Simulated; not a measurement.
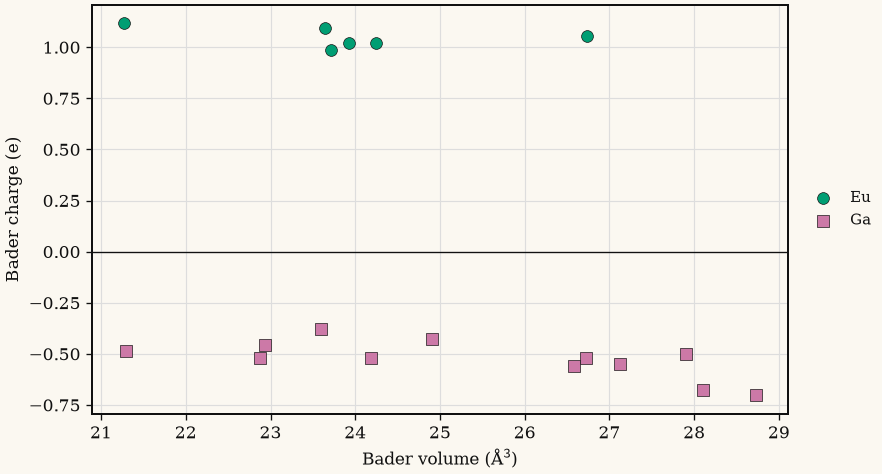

Bader charges of the atoms (positive: electrons lost), against the volumes of their basins.

Input of the run:

```
crystal:
  lattice:
    - [7.6544260641, 0.0, 0.0]
    - [0.0, 7.6544260641, 0.0]
    - [0.0, 0.0, 7.6544260641]
  atoms:
    - { symbol: Eu, position: [0.5583569141, 0.5313996216, 0.3869757664], spin: 7.54 }
    - { symbol: Eu, position: [0.7176910156, 0.0952852436, 0.9157038283], spin: 7.46 }
    - { symbol: Eu, position: [0.4687022261, 0.9650848551, 0.3159792196], spin: 7.45 }
    - { symbol: Eu, position: [0.068342753, 0.9579101826, 0.534602172], spin: 7.51 }
    - { symbol: Eu, position: [0.1815998753, 0.6448085329, -0.0365346951], spin: 7.47 }
    - { symbol: Eu, position: [0.0864418297, 0.4840500899, 0.4311199349], spin: 7.62 }
    - { symbol: Ga, position: [0.3754732463, 0.3069869924, 0.1015413469] }
    - { symbol: Ga, position: [0.7652260771, 0.1874826416, 0.4255369236] }
    - { symbol: Ga, position: [0.7990106896, 0.4210042275, 0.7172608028] }
    - { symbol: Ga, position: [0.8588285102, 0.8080838462, 0.1923100689] }
    - { symbol: Ga, position: [0.795202143, 0.4640724578, 1.059571614] }
    - { symbol: Ga, position: [0.4282354969, 0.2323599755, 0.6524569291] }
    - { symbol: Ga, position: [0.1006497994, 0.267945626, 0.8262475528] }
    - { symbol: Ga, position: [1.0612162874, 0.1123582151, 0.1432115283] }
    - { symbol: Ga, position: [0.5756787101, 0.7202844069, 1.0039699672] }
    - { symbol: Ga, position: [0.4277682367, 0.8048419627, 0.6751892396] }
    - { symbol: Ga, position: [0.3077000127, 1.0091613658, 0.9160912658] }
    - { symbol: Ga, position: [0.8168137061, 0.750186637, 0.7601300822] }
basis:
  ecutwfc: 420
kpoints:
  mp_grid: { grid: [2, 2, 2] }
hamiltonian:
  xc: pbe
scf:
  occupations: { method: gaussian, width: 0.05 }
  lower_state_search: "off"
  n_extra_bands: 126
output:
  forces: true
  stress: true
  eigenvalues: true
  populations: true
  dos: { projected: true, de: 0.05 }
  bader: true
  write_density: true
  write_potential: true
  elf: true
  volumetric_format: npy
magnetization:
  spin_polarized: true
checkpoint:
  read: start.run
  write: ck
  compress: false
  write_wavefunctions: false
  write_every: 100000
```

Command:
```bash
dft run input.yaml --threads 8 --pin off --max-ram 14336MiB --backend cpu --events-out ev --progress --plain --runs-dir out
```

What are the charges by element?

Answer. The Bader charges are Eu from +0.99 to +1.12 e and Ga from −0.70 to −0.38 e. Electrons move from Eu to Ga, 6.3 e a cell.

Which atoms take the most room?

Answer. Ga has the largest basins, 25.4 Å³ on average, and Eu the smallest, 23.9 Å³.

Are all Ga atoms alike?

Answer. The charges of the Ga atoms differ by up to 0.32 e, so they sit on unlike sites.

The run may have settled in a state above the lowest, so this need not be the ground state. The atoms aren't at rest in this cell (largest force 0.6 eV/Å), so the relaxed material can differ. Spin-orbit coupling is left out, which matters for Eu.

The PBE single point behind this (18 atoms in its input) took 64 s of wall time on 8 threads of Arm Neoverse V2, with a peak memory of 4 GiB. The host was shared, and the program was a development build.
